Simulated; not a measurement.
# AlN (P6_3mc): W_Al, q = −1, part 2 of 2

How does the lattice of AlN (P6_3mc) respond to W_Al at charge −1, and which states lie at the filling edge? The model is a cell of 72 host atoms with 1 Al taken out and 1 W put in.

Plane-wave PAW DFT, r2SCAN; relaxation and single points of a defect supercell at fixed charge in a uniform background.

So far: Set-up; Relaxation, r2SCAN.

### 2. Relaxation, r2SCAN (continued)

Level of this step: plane-wave PAW DFT, r2SCAN; relaxation of all atoms of a defect supercell at fixed charge in a uniform background; PAW set soft_1.

The steps of the relaxation:

```
step  energy less that of the first step (eV)  largest force component (eV/Å)
   1                                   0.0000                          6.1142
   2                                  -2.7433                          3.0264
   3                                  -3.6750                          1.6744
   4                                  -3.9711                          0.5069
   5                                  -4.0003                          0.2969
   6                                  -4.0224                          0.1125
   7                                  -4.0291                          0.0743
   8                                  -4.0383                          0.1800
   9                                  -4.0548                          0.2676
  10                                  -4.0771                          0.2930
  11                                  -3.9425                          1.1636
  12                                  -4.1046                          0.4104
  13                                  -4.1481                          0.3203
  14                                  -4.1635                          0.2093
  15                                  -3.9883                          2.4939
  16                                  -4.1945                          0.1154
  17                                  -4.1997                          0.1767
  18                                  -4.2027                          0.0340
  19                                  -4.2030                          0.0110
```

Relaxation steps 11, 15 were tried and not accepted.

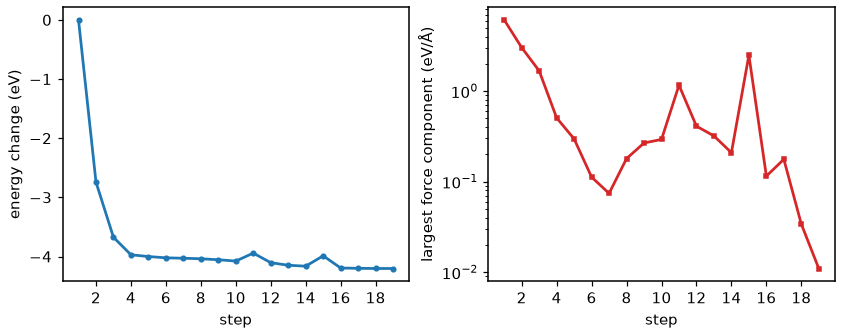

Energy and largest force along the relaxation.

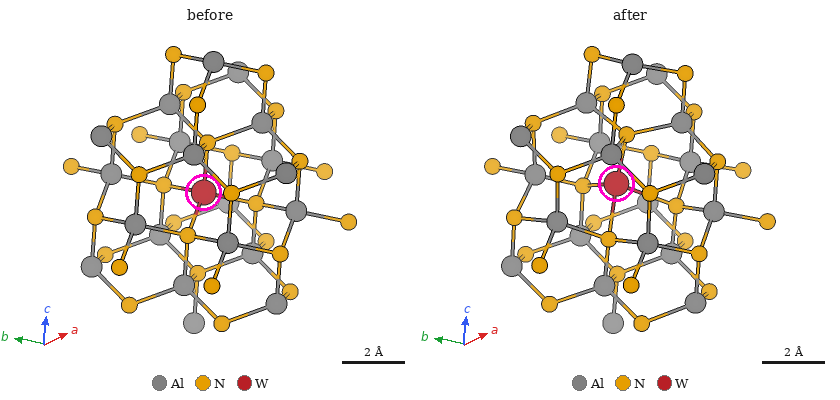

Before and after: the atoms that start within 5 Å of the centre. W34, which moves most, is ringed if it is among them.

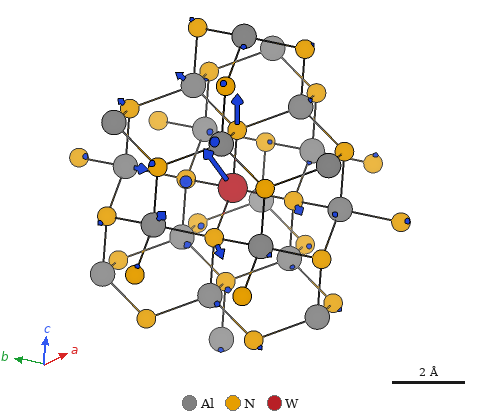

Displacements in the relaxation from the typed sites near the centre, exaggerated, the mean shift taken out; the longest in the cell stands for 0.42 Å.

The atoms that moved most (Å, from the sites as typed, ahead of the random displacement, the mean shift of all atoms taken out):

```
atom      dx      dy      dz  length
 W34  -0.196   0.134   0.349   0.422
 N40  -0.028  -0.002   0.338   0.340
 N43   0.099   0.096  -0.118   0.181
 N11  -0.031  -0.117  -0.093   0.152
Al42   0.044  -0.143   0.028   0.152
Al10   0.129   0.038   0.020   0.136
Al13  -0.104  -0.024   0.073   0.129
 N35   0.051  -0.025  -0.109   0.123
```

The largest force component ends at 0.0110 eV/Å, within the tolerance of 0.02 eV/Å. The energy fell by 4.20 eV, counted from the randomly displaced start.

Neighbours of W34 at the end:

```
atom  distance (Å)
 N40         1.901
 N43         2.070
 N11         2.075
 N35         2.335
Al42         2.767
Al10         2.803
Al45         2.809
Al13         2.853
```

### 3. Single point

The relaxed structure is kept and the sampling changed to a 2×2×2 shifted mesh. This run also reports how far each state near the gap is spread.

The sampling is now a 2×2×2 shifted mesh.

The input, qm1.point/input.yaml:

```yaml
crystal:
  checkpoint: "../qm1.relax.run"
  host: checkpoint
total_charge: -1
basis:
  ecutwfc: 500
  xc_grid: 2
hamiltonian:
  xc: r2scan
  pseudopotentials: { kind: paw, paw: { folder: soft_1 } }
kpoints:
  mp_grid: { grid: [2, 2, 2], shift: [0.5, 0.5, 0.5] }
scf:
  occupations: { method: fermi_dirac, width: 0.01 }
  max_iter: 60
output:
  forces: true
  eigenvalues: true
  charged_corrections:
    epsilon: [4.49, 4.49, 4.72]
    static_epsilon: [8.15, 8.15, 9.65]
    defect_position: [0.444444, 0.555556, 0.499602]
  eigenstates: { localisation: true }
  populations: true
  band_densities: [{ bands: [v1, v1] }, { bands: [c1, c1] }]
  write_density: true
  write_potential: true
  volumetric_format: npy
checkpoint:
  read: "../qm1.relax.run"
  write: "../qm1.point.run"
  compress: false
  write_wavefunctions: false
  write_every: 100000
```

The run is started by

```sh
> dft run input.yaml --threads 8 --pin off --max-ram 15073MiB --backend cpu --events-out ev --progress --plain --runs-dir out
```

Numbers of over 12 decimals in the logs are rounded to 6 here.

The log of the run:

```text
[...]
crystal.checkpoint: the structure is that of <dir>, a `relax` run, at its step 19: its result, under r2scan at a charge of -1 e; 72 atoms read, 0 with a starting moment; crystal.structure_sha256 for this input is
[...]
Crystal: 72 atoms, lattice volume = 748.907 Å³
Basis set: ecut = 500 eV, 18913 PW (Γ), exchange–correlation on 144×144×150 points (8 copies of the dense FFT grid, shifted against one another)
Bands: 222, of which v1, the nominal top of the filled ones, is band 150 counted from 1 (149 counted from 0)
Symmetry: 1 space group operations
[...]
k-points: 4 of 8 (time reversal used)
[...]
Stability of the state it starts from, as read at its close in the unpolarized treatment: not read negative (Ritz values of 1 − χ₀K, real part plus size of imaginary part, from 1.0 to 2.1, by its mixing steps under no symmetry)
[...]
SCF iter   7: F=-43264.728868 eV  HF=-43264.728868 eV  |F-HF|=1.86e-9  |Δ(HF+E_count)|=   1.08e-8  Δρ=2.09e-6  dr2=2.35e-8  dr2_τ=2.73e-9  ethr=3.33e-11  ⟨swp⟩=13.0  Hψ=6285  notcnv=0
SCF 1 converged in 7 iterations: F = -43264.728868 eV  dr2 = 2.35e-8
[...]
SCF converged after 7 iterations
Free energy (F): -43264.728868 eV
[...]
Internal energy: -43264.728868 eV  (E = F + TS)
E sigma→0 (E₀):  -43264.728868 eV
Fermi energy:    10.995149 eV
[...]
--- Forces (eV/Å), atoms counted from 1 ---
  atom   1  Al     0.02682791    -0.02252949    -0.02887037
  atom   2  Al     0.01945384     0.01640472     0.01602504
  [... 7 atoms left out ...]
  atom  10  Al    -0.02648221     0.02449515    -0.00199171
  atom  11  N      0.01443252    -0.02594541     0.06462880
  [... 14 atoms left out ...]
  atom  26  Al    -0.03061082     0.01458731    -0.01480313
  [... 6 atoms left out ...]
  atom  33  Al     0.03838567    -0.01477390    -0.01755596
  atom  34  W     -0.03849022     0.02550936    -0.10254997
  atom  35  N      0.05056967    -0.03125830     0.01821406
  [... 4 atoms left out ...]
  atom  40  N     -0.04724215     0.01819011     0.04329782
  [... 1 atom left out ...]
  atom  42  Al    -0.02215307     0.00052472    -0.00066954
  atom  43  N      0.02734946     0.00542260     0.04941077
  [... 14 atoms left out ...]
  atom  58  Al    -0.02364373     0.01700119    -0.01974436
  [... 14 atoms left out ...]
  max |Σ_I F_I| component: 1.49e-3 eV/Å
[...]
F Makov-Payne    = n/a  (the rows are of the electrons' constant alone; dft place-levels tells what screens the charge)
[...]
--- Band table (eV) ---
[...]
[... further k-points left out ...]
--- Löwdin populations: 72 sites ---
  site symbol       q [e]
     0     Al      1.8694
     1     Al      1.8847
  [... 7 atoms left out ...]
     9     Al      1.9561
    10      N      5.9729
  [... 14 atoms left out ...]
    25     Al      1.8948
  [... 6 atoms left out ...]
    32     Al      1.8853
    33      W     13.2032
    34      N      6.0482
  [... 4 atoms left out ...]
    39      N      5.9107
  [... 1 atom left out ...]
    41     Al      1.9659
    42      N      5.9744
  [... 14 atoms left out ...]
    57     Al      1.8963
  [... 14 atoms left out ...]
  spilling = 0.008515 (of n_electrons = 300.000000)
--- Band densities, each state counted as filled ---
  window                                       electrons  max residual (eV)  cut levels
  bands: [v1, v1]                               2.000000             1.0e-9           0
  bands: [c1, c1]                               2.000000             4.6e-5           0
```

Elapsed: 46 s, on 8 threads of Arm Neoverse V1, shared host; peak memory 4.1 GiB; 5.9 min of CPU time.

Under r2SCAN at a 2×2×2 shifted mesh the largest force component on this structure is 0.10 eV/Å, so it isn't at rest in these settings.

From eigenstates.tsv, first k-point; energies on the run's zero. The participation number counts the atoms that a state is spread over, of 72; bands count from 0.

```
spin  band  energy (eV)  occupation  participation  largest share on  share
both   144        6.838        2.00           40.5               N24   0.04
both   145        6.888        2.00           32.7               N27   0.08
both   146        6.953        2.00           16.3               N35   0.17
both   147        7.001        2.00           29.2               N27   0.09
both   148       10.568        2.00            4.2               W34   0.47
both   149       10.658        2.00            3.3               W34   0.54
both   150       11.434        0.00            4.0               W34   0.48
both   151       11.865        0.00            6.0               W34   0.38
both   152       11.996        0.00            4.9               W34   0.44
both   153       13.173        0.00           57.0              Al53   0.04
both   154       13.310        0.00           59.8              Al62   0.03
```

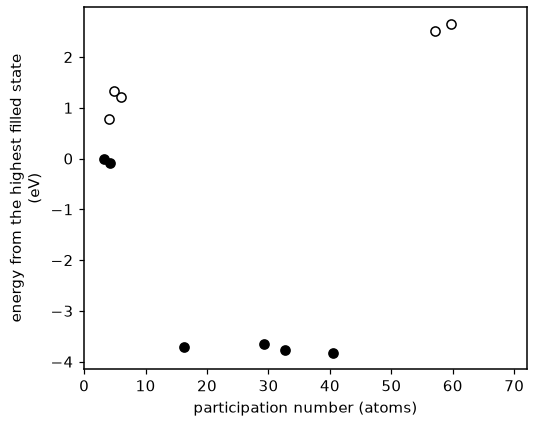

States next to the filling edge at the first k-point: energy against spread. Filled marks are occupied, open marks empty.

Under r2SCAN at the first k-point of a 2×2×2 shifted mesh, the highest filled state is spread over 3 of 72 atoms, and the lowest empty one, 0.78 eV above it, is spread over 4 of 72 atoms.

Valence electrons by atom (Löwdin), nearest atoms first, with the excess over far atoms of the same element, which can also hold differences between inequivalent host sites (the log counts sites from 0):

```
atom  distance from the centre (Å)  electrons  excess
 W34                          0.43     13.203       -
 N35                          1.97      6.048  -0.028
 N11                          2.00      5.973  -0.103
 N43                          2.02      5.974  -0.101
 N40                          2.24      5.911  -0.165
Al42                          2.96      1.966   0.093
Al10                          2.98      1.956   0.083
Al58                          3.08      1.896   0.024
```

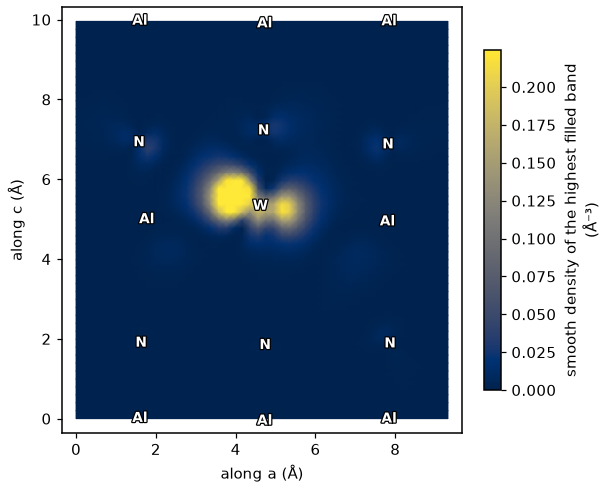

Smooth density of the highest filled band in the ac plane at fractional y = 0.556, through the centre, with atoms of Al and N and W within 0.45 Å of it.

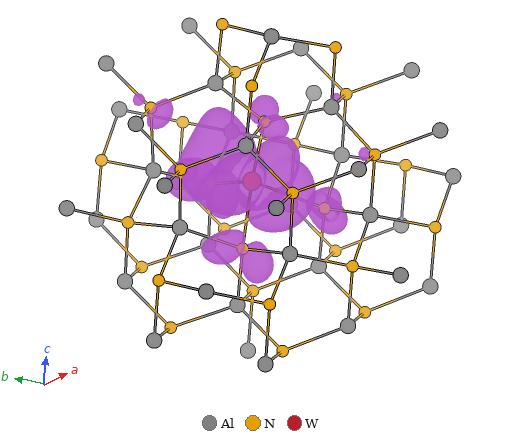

Surface of smooth density of the highest filled band = 0.02 Å⁻³, which holds about 70 % of the integral of its size. Atoms within 5.5 Å of the centre are drawn.

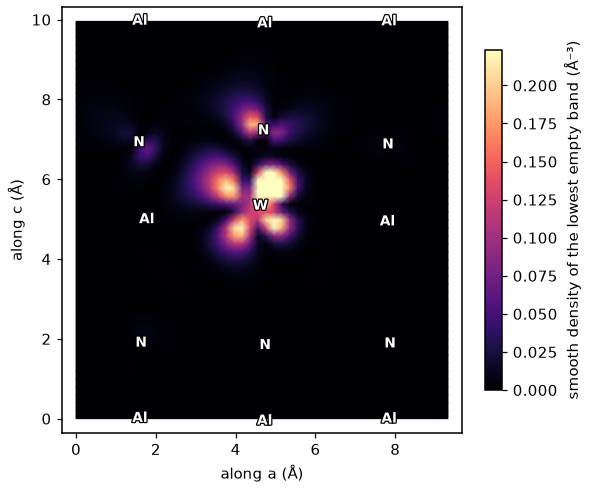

Smooth density of the lowest empty band in the ac plane at fractional y = 0.556, through the centre, with atoms of Al and N and W within 0.45 Å of it.

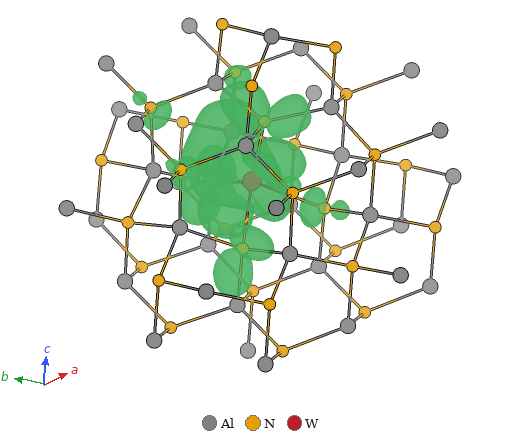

Surface of smooth density of the lowest empty band = 0.018 Å⁻³, which holds about 70 % of the integral of its size. Atoms within 5.5 Å of the centre are drawn.

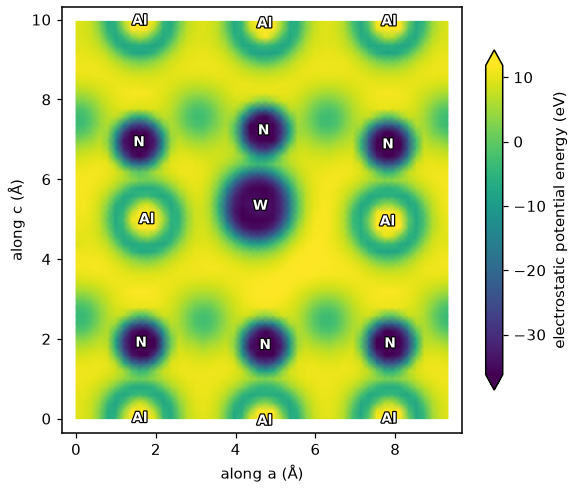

Electrostatic potential energy in the ac plane at fractional y = 0.556, through the centre, with atoms of Al and N and W within 0.45 Å of it. With pseudopotentials it is smooth inside the atoms' cores, unlike the true potential.

### 4. Summary of results

* charge: −1
* total moment: none, the run has no spin polarisation
* energy over the lowest state of this charge, uncorrected: 0.82 eV
* energy gained in the first finished relaxation of this state as set up: 4.20 eV, from the randomly displaced start
* largest displacement from the ideal sites: 0.42 Å
* neighbours of W34: N 1.90, N 2.07, N 2.08, N 2.34, Al 2.77, Al 2.80, Al 2.81, Al 2.85 Å
* correction by place-levels, image charge and alignment (r2SCAN): -0.09 eV
* move of W34 off its site: 0.42 Å
* highest filled state at the first k-point: spread over 3 of 72 atoms
* lowest empty state at the first k-point: 0.78 eV above it, spread over 4 of 72 atoms

In words: At charge −1 the cell relaxes by 4.20 eV from its start (a figure that depends in part on that start) in its first finished relaxation; after the last one (r2SCAN) atoms stand up to 0.42 Å from the ideal sites; at the first k-point the highest filled state is spread over 3 of 72 atoms and the lowest empty one lies 0.78 eV above it. place-levels (r2SCAN) holds charge −1 at 4 μB (lowest), 2 μB (0.29 eV over the lowest) and 0 μB (0.83 eV over the lowest), and puts (0/−1) at 4.06 eV above the valence top, with a gap of 4.88 eV. Another run of this charge, with another spin or start, lies 0.82 eV lower under r2SCAN at a 2×2×2 shifted mesh, so this is not the ground state. The energy fell by 4.203 eV from the randomly displaced start; against the sites as typed, W34 ends farthest off, by 0.42 Å, once the mean shift is taken out. What this leaves open: r2SCAN makes the gap too small and tends to spread out bound carriers; spin–orbit coupling, which can matter with heavy atoms, is left out; force components of up to 0.10 eV/Å remain in a run at the final settings.

[Logs are printed without paths, hosts, clocks, repeated set-up lines and the standing remarks that a program may print on its own settings, such as how far it seeks lower states.]

[Hosts, paths, dates, database ids (printed as entryN), source tags and the programs' standing remarks are cut or masked in the printed files.]

[A defect's name tells the site on which it was built; relaxed atoms can leave that site.]

[For some hosts the program warned that the k-mesh of the response run may be too coarse for force constants and the static dielectric constant; such warnings are not shown here.]
